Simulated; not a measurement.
# Charge states of V_F in LiTaF₆

An F vacancy (V_F) in LiTaF₆ (R3̄), in a supercell of 64 atoms. The total energies were computed with r²SCAN, at geometries from LDA. Formation energies are given with chemical potentials of the pure elements. For F this is the F-rich limit, where the defect costs the most; other conditions shift all charge states alike. The solid line is the lowest formation energy, dotted lines continue each charge state, and the slope is the charge.

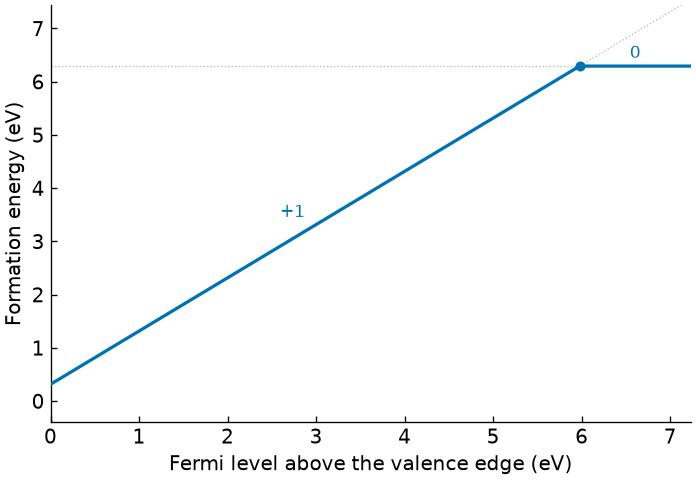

As the Fermi level rises through the gap, the lowest state goes +1 → 0. The transition level is ε(+1/0) = 5.98 eV above the valence edge.

Charge states from +1 to −1 were run. In charge state −1 carriers would sit in a band of the host, so it is left out. The corrections for finite cell size reach 0.25 eV. The gap is 7.23 eV in r²SCAN, as a rule still less than the measured one. The host's structure is taken as given; whether LiTaF₆ has it at room conditions isn't tested.

Wall times in the study that this comes from, which may hold more runs than are used here, all on 4 threads of Arm Neoverse V2, shared host:

| run | level | formula | atoms | charge | k-mesh | cutoff | wall time |
| --- | --- | --- | --- | --- | --- | --- | --- |
| SCF | r2SCAN | Li8Ta8F47 | 63 | -1 | 1×1×1 | 500 eV | 20 s |
| SCF | r2SCAN, spin-polarised | Li8Ta8F47 | 63 | 0 | 1×1×1 | 500 eV | 51 s |
| SCF | r2SCAN | Li8Ta8F47 | 63 | +1 | 1×1×1 | 500 eV | 13 s |
| SCF and bands | r2SCAN | LiTaF6 | 8 | 0 | 2×2×2 | 500 eV | 9.6 s |
| place-levels (post-processing) | r2SCAN | Li8Ta8F47 | 63 | 0 | – | – | 0.16 s |

Each time is that of one step. Some steps read the files of earlier runs, which need not all be listed here.
